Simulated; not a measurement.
AlP: single-point calculation

- system: AlP (4 atoms in the cell)
- method: DFT PBEsol, scalar-relativistic, plane waves, PAW, PAW set soft_1, no spin polarisation

The structure derives from a Materials Project entry. Figures and captions count atoms from 1; the log counts them from 0 in places.

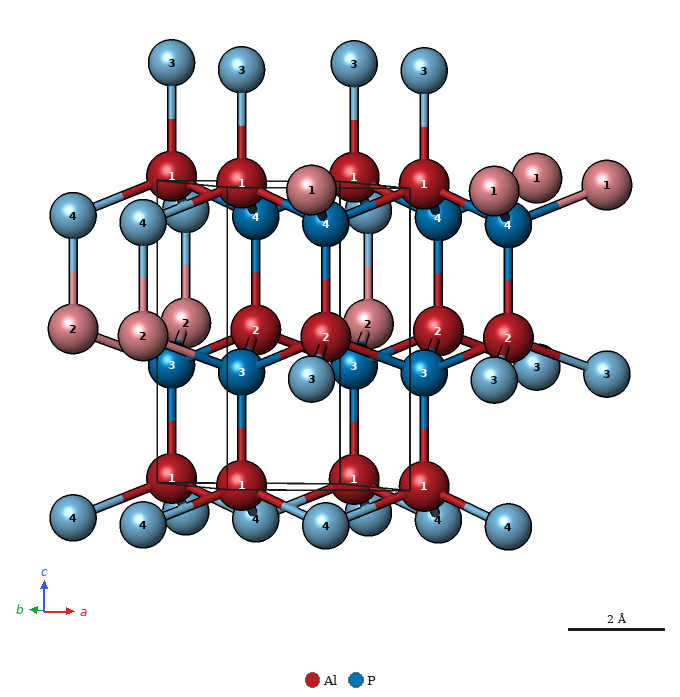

The structure (ball-and-stick view of the cell of the calculation, repeated 2 × 2 × 1, seen at an oblique angle; neighbours outside the cell are drawn fainter; atoms are numbered from 1 in the order of the input). An atom can appear more than once, as a periodic image. Near neighbours in the periodic cell (some may lie outside the picture): Al has 4 P at 2.37 to 2.38 Å; P has 4 Al at 2.37 to 2.38 Å.

### The input
```yaml
crystal:
  lattice:
    - [3.8634827889, 0.0, 0.0]
    - [-1.9317413945, 3.3458742423, 0.0]
    - [0.0, 0.0, 6.34144315]
  atoms:
    - { symbol: Al, position: [0.33333333, 0.66666667, 6.9e-05] }
    - { symbol: Al, position: [0.66666667, 0.33333333, 0.500069] }
    - { symbol: P, position: [0.33333333, 0.66666667, 0.374931] }
    - { symbol: P, position: [0.66666667, 0.33333333, 0.874931] }
basis:
  ecutwfc: 420
kpoints:
  mp_grid: { grid: [6, 6, 4] }
hamiltonian:
  xc: pbesol
  pseudopotentials: { kind: paw, paw: { folder: soft_1 } }
scf:
  occupations: { method: gaussian, width: 0.1 }
output:
  forces: true
  stress: true
  eigenvalues: true
```

Command:
```bash
dft run input.yaml --threads 2 --pin off --max-ram 4096MiB --backend cpu --events-out ev --progress --plain --runs-dir out
```

### The program's output
```
Warning: [file] the record states the generating functional pbe (its physics header spells it `PBE`), which answers neither for hamiltonian.xc's functional nor for the pbesol family's — results may be inconsistent (PPs are generated against a specific XC)
Warning: [file] the record states the generating functional pbe (its physics header spells it `PBE`), which answers neither for hamiltonian.xc's functional nor for the pbesol family's — results may be inconsistent (PPs are generated against a specific XC)
Engine: dft, aarch64-unknown-linux-gnu
Pseudopotentials: kind: paw
Pseudopotential: Al, paw, valence charge 3, recommended cutoff 420 eV (normal), [file]
Pseudopotential: P, paw, valence charge 5, recommended cutoff 420 eV (normal), [file]
Functional definition: PBEsol
  exchange = pbesol_x
  correlation = pbesol_c
Crystal: 4 atoms, lattice volume = 81.974 Å³
Basis set: ecut = 420 eV, 1617 PW (Γ), exchange–correlation on 54×54×90 points (8 copies of the dense FFT grid, shifted against one another)
Bands: 12, of which v1, the nominal top of the filled ones, is band 8 counted from 1 (7 counted from 0)
Symmetry: 12 space group operations
Space group: P63mc (ITA 186), of the structure as read, at distance tolerance 4.3e-5 Å
k-points: 21 of 144 (time reversal used)
Non-local potential: Al, projectors of the file, l = 0: 2, l = 1: 2, l = 2: 1
Non-local potential: P, projectors of the file, l = 0: 2, l = 1: 2, l = 2: 1
PAW form: soft (Blöchl's): semilocal exchange-correlation on the pseudo side does not see the compensation charge
PAW frozen core: Al, regenerated for the run's functional, and the local potential with it (the file was generated under x = pbe(κ = 0.804, μ = 0.2195149727645171), c = pbe(β = 0.06672455060314922))
PAW frozen core: P, regenerated for the run's functional, and the local potential with it (the file was generated under x = pbe(κ = 0.804, μ = 0.2195149727645171), c = pbe(β = 0.06672455060314922))
PAW one-centre angular grid: Al, 110 points (default); XC on 64 Gauss nodes
PAW one-centre angular grid: P, 110 points (default); XC on 64 Gauss nodes
Initial density: superposition of atomic densities (chi_scale 0.1, normalization cell, long waves kept (reshape's long-wave potential 0.00 eV rms))
Initial wavefunctions: pseudopotential atomic-orbital guess
Functional: x = pbesol(κ = 0.804, μ = 0.12345679012345678), c = pbesol(β = 0.046)
SCF iter   1: F=—  HF=-2532.073639 eV  |F-HF|=—  |Δ(HF+E_count)|=         —  Δρ=4.35e-2  dr2=1.97e0  ethr=3.10e-3  ⟨swp⟩=6.5  Hψ=1928  notcnv=0
preconditioner: auto → none  [insulator: Δε(μ)=2.392 eV  Ē_g=8.698 eV  σ=0.100 eV  W_gap=1.00  n_scr=10 (ndim 8)  ℏωp=16.4 eV  f_vac=0.000  D(μ)=0.00/eV (n_scr^D=0)  ε∞_Penn≈4.6]
SCF iter   2: F=—  HF=-2531.503115 eV  |F-HF|=—  |Δ(HF+E_count)|=   5.71e-1  Δρ=1.79e-2  dr2=1.83e-1  ethr=3.10e-3  ⟨swp⟩=3.0  Hψ=741  notcnv=0
SCF iter   3: F=—  HF=-2531.457084 eV  |F-HF|=—  |Δ(HF+E_count)|=   4.60e-2  Δρ=5.84e-3  dr2=2.24e-2  ethr=1.14e-3  ⟨swp⟩=1.4  Hψ=265  notcnv=0
SCF iter   4: F=—  HF=-2531.451633 eV  |F-HF|=—  |Δ(HF+E_count)|=   5.45e-3  Δρ=4.31e-4  dr2=1.34e-4  ethr=1.40e-4  ⟨swp⟩=2.1  Hψ=380  notcnv=0
SCF iter   5: F=—  HF=-2531.451652 eV  |F-HF|=—  |Δ(HF+E_count)|=   1.85e-5  Δρ=5.74e-5  dr2=1.84e-6  ethr=8.36e-7  ⟨swp⟩=2.3  Hψ=423  notcnv=0
SCF iter   6: F=—  HF=-2531.451644 eV  |F-HF|=—  |Δ(HF+E_count)|=   8.11e-6  Δρ=1.51e-5  dr2=1.81e-7  ethr=6.25e-10  ⟨swp⟩=9.3  Hψ=1737  notcnv=0
SCF iter   7: F=-2531.451644 eV  HF=-2531.451644 eV  |F-HF|=2.21e-9  |Δ(HF+E_count)|=   3.17e-8  Δρ=2.00e-6  dr2=4.11e-9  ethr=6.25e-10  ⟨swp⟩=5.0  Hψ=929  notcnv=0
SCF 1 converged in 7 iterations: F = -2531.451644 eV  dr2 = 4.11e-9
  greatest PAW one-centre occupation: 0.770 electrons in one spin orbital (limit 2), on the P atom at site 3 (counted from 0), in its partial waves of l = 0
SCF converged after 7 iterations
Free energy (F): -2531.451644 eV
Harris-Foulkes:  -2531.451644 eV  (|F-HF|=2.21e-9)
Internal energy: -2531.451644 eV  (E = F + TS)
E sigma→0 (E₀):  -2531.451644 eV
Fermi energy:    5.926614 eV
--- Per-component energies (eV) ---
  E_band       = 7.507349
  E_kinetic    = 183.456931
  E_local      = -158.557164  (includes V_loc(G=0)·N_el)
  E_nonlocal   = 85.505596
  E_hartree    = 50.279145
  E_xc         = -219.325197
  E_vxc        = -181.045268  (∫ρ·V_xc dr)
  E_paw        = -2000.120028  (= ΣΔE_a)
  E_vpaw       = -22.411532  (= ΣTr[D̂ρ^β])
  E_aug_tail   = -0.000005  (compensation charges beyond the density's cutoff)
  E_ewald      = -472.821392
  E_core_change = 0.130470  (= ΣΔE_core)
  E_smearing   = -0.000000  (= −TS)
  E_closure    = -0.000000  (closes the sum)
  Σ components = -2531.451644   (vs F -2531.451644, Δ=0.00e0)
--- Forces (eV/Å), atoms counted from 1 ---
  atom   1  Al     0.00000000     0.00000000    -0.00245247
  atom   2  Al    -0.00000000    -0.00000000    -0.00245247
  atom   3  P      0.00000000     0.00000000     0.00243862
  atom   4  P     -0.00000000     0.00000000     0.00243862
  max |Σ_I F_I| component: 2.77e-5 eV/Å
--- Stress (GPa, compression-positive) ---
       -0.093449      -0.000000       0.000000
       -0.000000      -0.093449       0.000000
        0.000000      -0.000000      -0.177017
  P = ⅓ Tr σ = -0.1213 GPa (-1.213 kbar)
--- Band table (eV; the first three rows and the last of 21) ---
  k-point 0: bands = ["-6.5773", "-4.8955", "-0.6441", "4.0833", "4.0833", "4.9016", "5.0159", "5.0159", "7.3356", "8.1749", "9.1918", "9.1918"]
  k-point 1: bands = ["-6.4049", "-5.2665", "0.0667", "3.6557", "4.1987", "4.1987", "4.8533", "4.8533", "7.5515", "8.8382", "9.2975", "9.2975"]
  k-point 2: bands = ["-5.9196", "-5.9196", "1.7040", "1.7040", "4.5029", "4.5029", "4.5029", "4.5029", "8.1579", "8.1579", "9.7001", "9.7001"]
  k-point 20: bands = ["-4.3653", "-4.3653", "-0.2645", "-0.2645", "1.5207", "1.5207", "3.7773", "3.7773", "8.0267", "8.0267", "9.6121", "9.6121"]
```

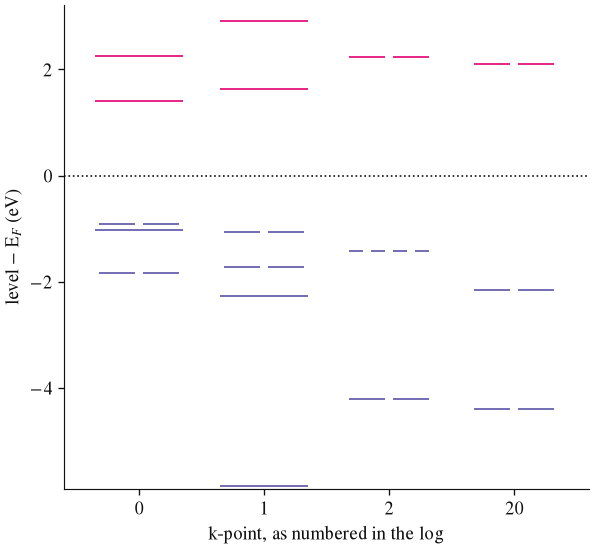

Kohn–Sham levels near the Fermi level (dotted) at the few k-points that the log prints; levels within 0.02 eV of each other stand side by side. Among these points the highest filled and lowest empty levels are 2.32 eV apart; the gap on the full mesh, 1.82 eV, has an edge at a point that isn't printed.

### Summary

```tsv
quantity	value
outcome	converged
space group (tolerance 0.01 Å)	P6₃mc (186)
electrons treated	16
free energy	−2531.4516 eV
Fermi energy	5.927 eV
gap on the k-point mesh	1.82 eV
pressure	−0.12 GPa
largest force (length of the vector)	0.002 eV/Å
hardware	2 threads of Arm Neoverse N1, 98 GiB of memory available, shared host
wall time	2.6 s (CPU time 4.7 s)
peak memory	0.31 GiB
```

### Notes

Warnings of the run: the PAW datasets were made with another functional.
